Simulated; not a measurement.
# Electron bands of MgCl₂

A single layer of MgCl₂ with a square cell, 2.7 Å from its lowest to its highest nuclei, with a = 3.899 Å in the plane. These bands were calculated with the PBE functional (a plane-wave cutoff of 420 eV and 7 × 7 × 1 k-points). Zero is the top of the valence band.

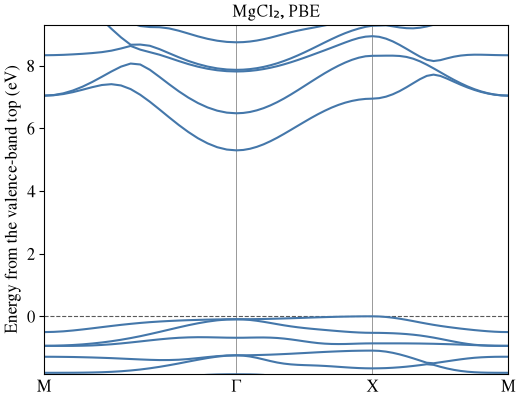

On the lines shown, the highest filled state is at X, the lowest empty one at Γ. The gap between them is 5.29 eV and indirect; the smallest vertical gap is 5.39 eV, at Γ. The uppermost set of filled bands, three in number, spans 0.9 eV on these lines. Gaps from PBE tend to fall short of measured ones, often by a third or more.

The run (SCF and bands, PBE, MgCl2, 3 atoms, k-mesh 7×7×1, cutoff 420 eV) took 2.9 s on 4 threads of Intel Xeon 6975P-C (Granite Rapids), shared host.
